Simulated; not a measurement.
# Bands of PdS₂ along high-symmetry lines

A single layer of PdS₂ with an oblique cell, 2.1 Å from its lowest to its highest nuclei, a = 3.906 Å and b = 6.765 Å in the plane at 30.0°. These bands were taken from a PBE calculation by the program (a plane-wave cutoff of 420 eV and 13 × 13 × 1 k-points). Zero is the Fermi level.

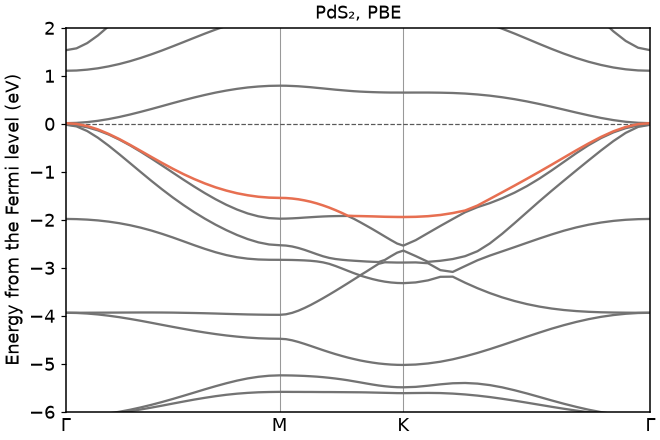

There is no gap: one band passes through the Fermi level on the path. It runs from −1.94 eV at K to 0.01 eV at Γ. Spin–orbit coupling isn't included.

Cost of the run (SCF and bands, PBE, PdS2, 3 atoms, k-mesh 13×13×1, cutoff 420 eV): 4.6 s of wall time on 4 threads of AMD EPYC 7R43 (Zen 3), shared host.
